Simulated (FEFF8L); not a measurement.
# EXAFS of YbP at the P K edge

YbP, cubic, space group Fm3̄m (No. 225); a = 5.551 Å. The EXAFS of the P atoms was computed with FEFF from the structure: scattering paths within 5.7 Å, amplitude factor 0.9. Left: the oscillations, weighted by k². Right: the size of their Fourier transform over k from 3 to 11.5 1/Å. Ticks at the foot mark the neighbours' distances.

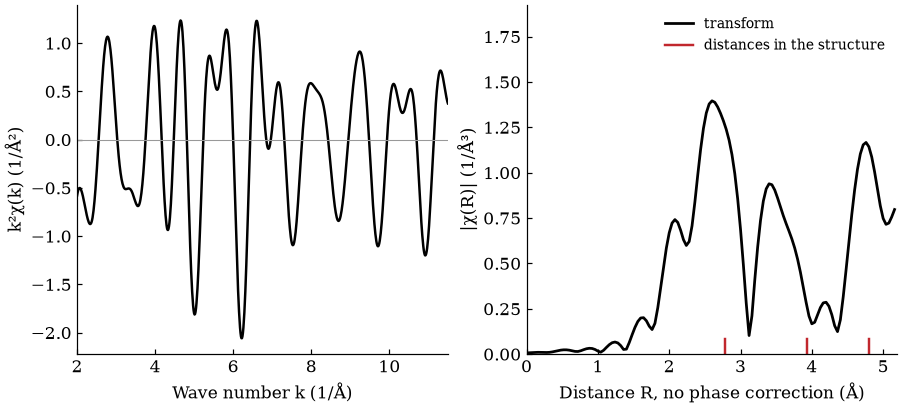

The nearest neighbours are six Yb at 2.78 Å, 12 P at 3.93 Å and eight Yb at 4.81 Å. The transform's peaks needn't stand at these distances: no phase correction is made, shells interfere, scattering over several neighbours adds peaks of its own, and a heavy neighbour alone can give two peaks. The highest peak lies at 2.61 Å. The damping is that of 10 K in a Debye model with an assumed Debye temperature of 230 K. One Debye temperature serves for all pairs, so stiff bonds are damped too much and soft ones too little.

Measured cost of this study's runs, whether or not they are used above (FEFF8L, YbP, core hole full):

| run | hardware | wall time |
| --- | --- | --- |
| EXAFS paths | 1 thread of Arm Neoverse N1, overloaded host | 25 s |
| EXAFS from stored paths | 1 thread of Arm Neoverse N1, shared host | 0.15 s |

Each time is that of one step. Some steps read the files of earlier runs, which need not all be listed here.
